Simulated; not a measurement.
# TaOF: what a guessed cell relaxes into

The task: take a trial cell of TaOF to zero force and stress.

Computed with an electronic-structure code (DFT PBE, scalar-relativistic, plane waves, PAW, unless a step's input says otherwise).

**1. Starting point**

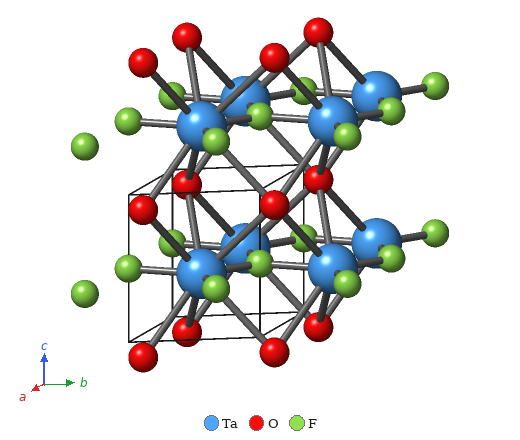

Start, viewed slightly off an axis; tantalum blue, oxygen red, fluorine green. 2×2×2 cells are drawn. Atoms on the faces are drawn again on the opposite ones.

Coordinates:

```cif
data_structure
_symmetry_space_group_name_H-M 'P-6m2'
_symmetry_Int_Tables_number 187
_cell_length_a 3.5020
_cell_length_b 3.5020
_cell_length_c 3.9371
_cell_angle_alpha 90.000
_cell_angle_beta 90.000
_cell_angle_gamma 120.000
_cell_volume 41.82
loop_
_atom_site_label
_atom_site_type_symbol
_atom_site_symmetry_multiplicity
_atom_site_Wyckoff_symbol
_atom_site_fract_x
_atom_site_fract_y
_atom_site_fract_z
_atom_site_occupancy
Ta1 Ta 1 b 0.00000 0.00000 0.50000 1
O1 O 1 c 0.33333 0.66667 0.00000 1
F1 F 1 f 0.66667 0.33333 0.50000 1
```

A structure generator made this guess: species swapped into a database cell of SrCuGe (P-6m2, No. 187), with O on the Sr sites, F on the Cu sites and Ta on the Ge sites. Lengths come from tabulated atomic sizes and are only a guess.

**2. The guess as it stands, on a coarse mesh**

The input, input.yaml:

```yaml
crystal:
  lattice:
    - [3.50196932, 0.0, 0.0]
    - [-1.75098466, 3.03279439, 0.0]
    - [0.0, 0.0, 3.93710756]
  atoms:
    - { symbol: Ta, position: [0.33333333, 0.66666667, 0.5] }
    - { symbol: O, position: [0.66666667, 0.33333333, 0.0] }
    - { symbol: F, position: [0.0, 0.0, 0.5] }
basis:
  ecutwfc: 420
kpoints:
  mp_grid: { grid: [6, 6, 4] }
hamiltonian:
  xc: pbe
scf:
  occupations: { method: gaussian, width: 0.1 }
  lower_state_search: "off"
output:
  forces: true
  stress: true
  eigenvalues: true
```

On the command line:

```
$ dft run input.yaml --threads 1 --pin off --max-ram 2560MiB --backend cpu --events-out ev --progress --plain --runs-dir out
```

What it wrote (excerpt; [...] marks lines left out):

```text
[...]
SCF converged after 6 iterations
Free energy (F): -11304.416637 eV
[...]
E sigma→0 (E₀):  -11304.410455 eV
Entropy (-TS):   -0.012365 eV (-4.122 meV/atom)
Fermi energy:    11.674736 eV
[...]
--- Forces (eV/Å), atoms counted from 1 ---
  atom   1  Ta     0.00000000     0.00000000     0.00000000
  atom   2  O     -0.00000000    -0.00000000    -0.00000000
  atom   3  F      0.00000000     0.00000000    -0.00000000
[...]
--- Stress (GPa, compression-positive) ---
        2.684484       0.000000       0.000000
        0.000000       2.684484       0.000000
        0.000000       0.000000     -37.266922
  P = ⅓ Tr σ = -10.6327 GPa (-106.327 kbar)
--- Band table (eV; the first three rows and the last of 21) ---
  k-point 0: bands = ["-59.0444", "-25.5545", "-25.5545", "-25.2666", "-17.5730", "-6.4541", "-0.1193", "-0.1193", "1.9659", "8.1113", "8.8303", "8.8303", "10.0348", "10.7503", "11.8658", "11.8658", "14.5092"]
[...]
```

Run time: 0.88 s. Hardware: 1 thread of Intel Xeon 6975P-C (Granite Rapids), shared host; peak memory 0.35 GiB.

The probe gives pressure -10.6 GPa, largest force 0.00 eV/Å, gap on this mesh none (metal). A guess like this is first relaxed loosely on the coarse mesh.

**3. Spin check on a coarse mesh**

input.yaml: that of step 2 with these lines changed.

```diff
@@ -6,3 +6,3 @@
   atoms:
-    - { symbol: Ta, position: [0.33333333, 0.66666667, 0.5] }
+    - { symbol: Ta, position: [0.33333333, 0.66666667, 0.5], spin: 1.0 }
     - { symbol: O, position: [0.66666667, 0.33333333, 0.0] }
@@ -22 +22,4 @@
   eigenvalues: true
+  populations: true
+magnetization:
+  spin_polarized: true
```

On the command line:

```
$ dft run input.yaml --threads 1 --pin off --max-ram 2560MiB --backend cpu --events-out ev --progress --plain --runs-dir out
```

What it wrote (excerpt; [...] marks lines left out):

```text
[...]
SCF converged after 27 iterations
Magnetization: 0.0615 μB (13.0307 up, 12.9693 down)
Absolute magnetization: 0.0750 μB (∫|ρ↑−ρ↓|, with the PAW one-centre terms)
Spin contamination: 0.0005 ħ² per cell (⟨S²⟩ above its minimum at these occupations)
Per-site moments (μB) at R_I (Å): [(0.027818460579982114, 0.834018457854136), (-0.005451367303137761, 1.1640347787209357), (0.0018052638843549977, 0.834018457854136)]
[...]
--- Band table (eV; the first three rows and the last of 42) ---
  k-point 0 ↑: bands = ["-59.0544", "-25.5671", "-25.5671", "-25.2869", "-17.5747", "-6.4497", "-0.1225", "-0.1225", "1.9623", "8.1141", "8.8341", "8.8341", "10.0225", "10.7402", "11.8285", "11.8285", "14.4973", "14.4973"]
[...]
--- Löwdin populations: 3 sites ---
  site symbol       q [e]    m [muB]
     0     Ta     11.7898     0.0661
     1      O      6.7820    -0.0068
     2      F      7.2743     0.0012
  spilling = 0.005919 (of n_electrons = 26.000000)
```

Run time: 4.7 s. Hardware: 1 thread of Intel Xeon 6975P-C (Granite Rapids), shared host; peak memory 0.35 GiB.

By site:

```
atom  Löwdin electrons
 Ta1             11.79
  O2              6.78
  F3              7.27
```

The Löwdin counts miss 0.15 of the 26 electrons, which the atomic orbitals do not span, so they are no charges.

The same cell is solved with trial moments on Ta. The largest site moment that stays is 0.03 μB and the cell's total 0.06 μB. The workflow keeps spin only above 0.25 μB on a site, so the next run goes without spin.

(Continued in part 2 of 4.)
